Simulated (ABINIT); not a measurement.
# Electron bands of Be₃N₂

Be₃N₂, trigonal, space group R3m (No. 160); a = 2.840 Å and c = 14.599 Å. The plot shows bands taken from an LDA calculation by ABINIT (a plane-wave cutoff of 1034 eV). Dots are the computed points. Zero is the top of the valence band.

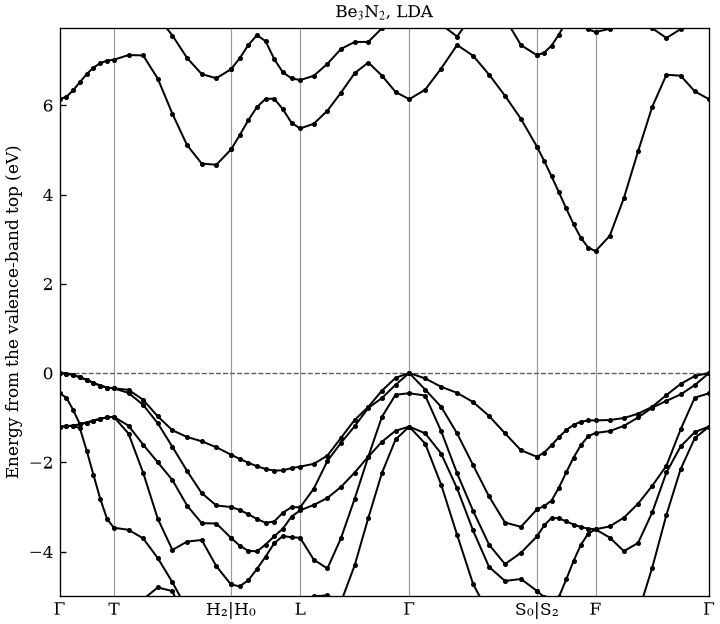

On the lines shown, the highest filled state is at Γ, the lowest empty one at F. The gap between them is 2.73 eV and indirect; the smallest vertical gap is 3.79 eV, at F. Gaps from LDA tend to fall short of measured ones, often by a third or more. The structure is taken as given: this run doesn't tell whether it is the form that the compound takes at room conditions.

| point | highest filled (eV) | lowest empty (eV) | difference (eV) |
| --- | --- | --- | --- |
| Γ | 0.00 | 6.14 | 6.14 |
| T | −0.34 | 7.02 | 7.36 |
| H₂ | −1.83 | 5.01 | 6.84 |
| H₀ | −1.83 | 5.01 | 6.84 |
| L | −2.10 | 5.48 | 7.58 |
| S₀ | −1.88 | 5.07 | 6.95 |
| S₂ | −1.88 | 5.07 | 6.95 |
| F | −1.06 | 2.73 | 3.79 |

Measured cost of this study's runs, whether or not they are used above (ABINIT, LDA, Be3N2, 5 atoms, cutoff 38 Ha), all on 4 MPI ranks of Arm Neoverse V1, shared host:

| run | k-mesh | wall time |
| --- | --- | --- |
| SCF | 8×8×8 | 59 s |
| bands | – | 23 s |

Each time is that of one step. Some steps read the files of earlier runs, which need not all be listed here.
